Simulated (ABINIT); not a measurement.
# CaF2 (Fluorite): G0W0 in ABINIT against the bands in the self-energy, part 2 of 2

Wanted: the cheapest bands in the self-energy that holds the gap of CaF2 (Fluorite).

ABINIT 10.8.3; PBE and many-body steps on it, plane waves. Known limits of the many-body steps: not at the basis limit; coarse k mesh.

So far. Step 2 (Screening, 4×4×4 mesh, 273 bands, screening to 272.1 eV): Local fields lower ε∞ by 8 %. On a Γ-centred mesh this coarse the value itself is usually too large, while a short band sum pulls it down.

## (5) 78 bands

Level of this step: G0W0 on PBE, plane waves, norm-conserving pseudopotentials (ABINIT).

The self-energy is evaluated for the states that the input lists, and the levels follow from it, in one-shot runs by the linearised quasiparticle equation.

The input, run.abi:

```
acell 3*1.0 Angstrom
rprim 
  0.000000000000 2.731000000000 2.731000000000
  2.731000000000 0.000000000000 2.731000000000
  2.731000000000 2.731000000000 -0.000000000000
ntypat 2
znucl 20 9
natom 3
typat 1 2 2
xred 
  0.000000000000 0.000000000000 0.000000000000
  0.250000000000 0.250000000000 0.250000000000
  0.750000000000 0.750000000000 0.750000000000
pp_dirpath "pseudos"
pseudos "Ca.upf, F.upf"
ecut 36
ngkpt 4 4 4
nshiftk 1
shiftk 0 0 0
kptopt 1
chksymbreak 0
istwfk *1
occopt 1
irdwfk 1
optdriver 4
nband 78
gwcalctyp 0
ecutsigx 36
symsigma 1
nkptgw 2
kptgw 
  0.5000000000 0.5000000000 0.0000000000
  0.0000000000 0.0000000000 0.0000000000
bdgw 
  10 14
  10 15
ecuteps 10
irdscr 1
ppmodel 1
indata_prefix "in"
outdata_prefix "out"
tmpdata_prefix "tmp"
```

The run is started by

```bash
$ OMP_NUM_THREADS=1 mpirun -n 8 abinit run.abi > log
```

What it wrote:

```text
.Version 10.8.3 of ABINIT. v10.8.2 released Aug 2026.

 Symmetries : space group Fm -3 m (#225); Bravais cF (face-center cubic)
[... echo of the input left out ...]
== DATASET  1 ==================================================================
-   mpi_nproc: 8, omp_nthreads: 1 (-1 if OMP is not activated)

--- !DatasetInfo
iteration_state: {dtset: 1, }
dimensions: {natom: 3, nkpt: 8, mband: 78, nsppol: 1, nspinor: 1, nspden: 1, mpw: 2874, }
cutoff_energies: {ecut:  36.0, pawecutdg:  -1.0, }
[...]
Band     E0 <VxcDFT>   SigX SigC(E0)      Z dSigC/dE  Sig(E)    E-E0       E
[...]
14  10.399 -14.763  -7.258  -3.745   0.876  -0.142 -11.469   3.294  13.693
       15  10.399 -14.763  -7.258  -3.745   0.876  -0.142 -11.469   3.294  13.693

== END DATASET(S) ==============================================================
================================================================================

 -outvars: echo values of variables after computation  --------
           etotal      0.0000000000E+00
            nband          78
             nkpt           8
          spgroup         225
 [... the other variables as echoed above ...]

 Calculation completed.
```

Elapsed: 9.6 s, on 8 MPI ranks of Arm Neoverse V2, shared host; peak memory 1.7 GiB.

Numbers from this step:

| Property | Result |
| --- | --- |
| G0W0 gap on the points computed | 10.10 eV |
| starting gap on the mesh | 7.332 eV |
| k of the valence top | 0.5, 0.5, 0 |
| k of the conduction bottom | 0, 0, 0 |
| least direct G0W0 gap on the computed points | 10.43 eV |

The gap on the mesh goes from 7.33 eV to 10.10 eV, a correction of +2.77 eV.

## (6) 165 bands

Edit run.abi of step 5 so:

```diff
@@ -25,3 +25,3 @@
 optdriver 4
-nband 78
+nband 165
 gwcalctyp 0
```

What it wrote:

```text
.Version 10.8.3 of ABINIT. v10.8.2 released Aug 2026.

 Symmetries : space group Fm -3 m (#225); Bravais cF (face-center cubic)
[... echo of the input left out ...]
== DATASET  1 ==================================================================
-   mpi_nproc: 8, omp_nthreads: 1 (-1 if OMP is not activated)

--- !DatasetInfo
iteration_state: {dtset: 1, }
dimensions: {natom: 3, nkpt: 8, mband: 165, nsppol: 1, nspinor: 1, nspden: 1, mpw: 2874, }
cutoff_energies: {ecut:  36.0, pawecutdg:  -1.0, }
[...]
Band     E0 <VxcDFT>   SigX SigC(E0)      Z dSigC/dE  Sig(E)    E-E0       E
[...]
14  10.399 -14.763  -7.258  -4.074   0.874  -0.144 -11.764   2.999  13.398
       15  10.399 -14.763  -7.258  -4.074   0.874  -0.144 -11.764   2.999  13.398

== END DATASET(S) ==============================================================
================================================================================

 -outvars: echo values of variables after computation  --------
           etotal      0.0000000000E+00
            nband         165
             nkpt           8
          spgroup         225
 [... the other variables as echoed above ...]

 Calculation completed.
```

The job ended after 18 s (8 MPI ranks; peak memory 2 GiB; 2.3 min of CPU time).

This step gave:

- G0W0 gap on the points computed: 10.32 eV
- starting gap on the mesh: 7.332 eV
- k of the valence top: 0.5, 0.5, 0
- k of the conduction bottom: 0, 0, 0
- least direct G0W0 gap on the computed points: 10.64 eV

Against the run before, the gap moves by +0.215 eV.

## (7) 273 bands

Edit run.abi of step 6 so:

```diff
@@ -25,3 +25,3 @@
 optdriver 4
-nband 165
+nband 273
 gwcalctyp 0
```

What it wrote:

```text
.Version 10.8.3 of ABINIT. v10.8.2 released Aug 2026.

 Symmetries : space group Fm -3 m (#225); Bravais cF (face-center cubic)
[... echo of the input left out ...]
== DATASET  1 ==================================================================
-   mpi_nproc: 8, omp_nthreads: 1 (-1 if OMP is not activated)

--- !DatasetInfo
iteration_state: {dtset: 1, }
dimensions: {natom: 3, nkpt: 8, mband: 273, nsppol: 1, nspinor: 1, nspden: 1, mpw: 2874, }
cutoff_energies: {ecut:  36.0, pawecutdg:  -1.0, }
[...]
Band     E0 <VxcDFT>   SigX SigC(E0)      Z dSigC/dE  Sig(E)    E-E0       E
[...]
14  10.399 -14.763  -7.258  -4.204   0.874  -0.145 -11.879   2.884  13.284
       15  10.399 -14.763  -7.258  -4.204   0.874  -0.145 -11.879   2.884  13.284

== END DATASET(S) ==============================================================
================================================================================

 -outvars: echo values of variables after computation  --------
           etotal      0.0000000000E+00
            nband         273
             nkpt           8
          spgroup         225
 [... the other variables as echoed above ...]

 Calculation completed.
```

Wall time 28 s (8 MPI ranks); peak memory 2.4 GiB.

Numbers from this step:

| Property | Result |
| --- | --- |
| G0W0 gap on the points computed | 10.41 eV |
| starting gap on the mesh | 7.332 eV |
| k of the valence top | 0.5, 0.5, 0 |
| k of the conduction bottom | 0, 0, 0 |
| least direct G0W0 gap on the computed points | 10.73 eV |

Against the run before, the gap moves by +0.092 eV.

## (8) Side by side

Times are wall times on 8 MPI ranks of Arm Neoverse V2, shared host, good to a factor of about two. A run's time includes the screening step that it read.

| run | mesh | bands | screening cutoff (eV) | DFT gap (eV) | gap on the mesh (eV) | direct (eV) | ε∞ used | time |
| --- | --- | --- | --- | --- | --- | --- | --- | --- |
| 20 bands | 4×4×4 | 20 | 272.1 | 7.332 | 10.051 | 10.387 | 2.18 | 57 s |
| 35 bands | 4×4×4 | 35 | 272.1 | 7.332 | 9.851 | 10.200 | 2.18 | 59 s |
| 78 bands | 4×4×4 | 78 | 272.1 | 7.332 | 10.104 | 10.435 | 2.18 | 62 s |
| 165 bands | 4×4×4 | 165 | 272.1 | 7.332 | 10.319 | 10.642 | 2.18 | 70 s |
| 273 bands | 4×4×4 | 273 | 272.1 | 7.332 | 10.411 | 10.730 | 2.18 | 81 s |

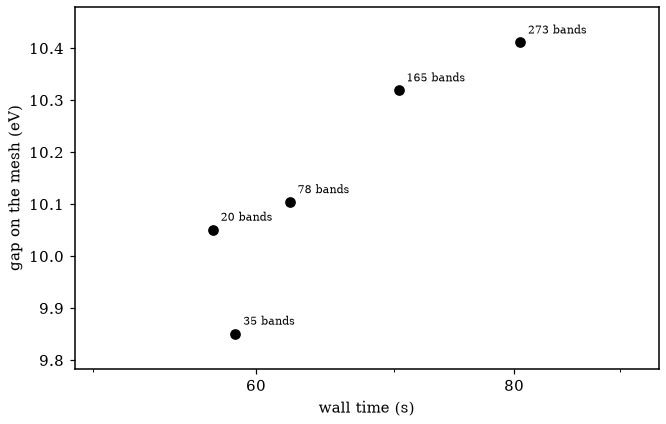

Result against wall time.

## (9) Results

```
20 bands     : 10.051 eV
35 bands     : 9.851 eV
78 bands     : 10.104 eV
165 bands    : 10.319 eV
273 bands    : 10.411 eV
known limits : not at the basis limit; coarse k mesh
```

**Reading.** The setting moved: bands in the self-energy. From 20 bands to 273 bands the gap moves by +0.36 eV, not steadily: it passes through 9.85 eV. The last step still moves it by +0.092 eV. Bands and screening cutoff are coupled, so a series along one setting does not show full convergence. Bands and cutoff are finite, so the gap is not at the basis limit. The miss can reach some tenths of an eV and take either sign; the mesh is an error of its own. In the G0W0 runs levels were corrected at 2 k points alone, so a gap called «on the mesh» is the least over those, and an edge elsewhere would be missed. The 4×4×4 mesh is coarse for this cell, which bears on the long-range parts of exchange and screening.

[Paths, hosts, dates, memory and timing lines, banners, echoed tables and standing remarks are left out of the program output.]

[Logs are printed without paths, hosts, clocks, repeated set-up lines and the standing remarks that a program may print on its own settings, such as how far it seeks lower states.]

[Runs of the session that timed out or met a known fault of the program may be left out.]

[Hosts, paths, dates, database ids (printed as entryN), source tags and the programs' standing remarks are cut or masked in the printed files.]

[G0W0 gaps are taken among the corrected bands and points alone; a level outside them can change the order at an edge.]

[Where the unnamed code stands beside ABINIT at settings called matched, ABINIT's density can come from a denser mesh and the files from another edition; pairs whose starting gaps differed by over 0.03 eV were left out, so agreement reads better than it is.]
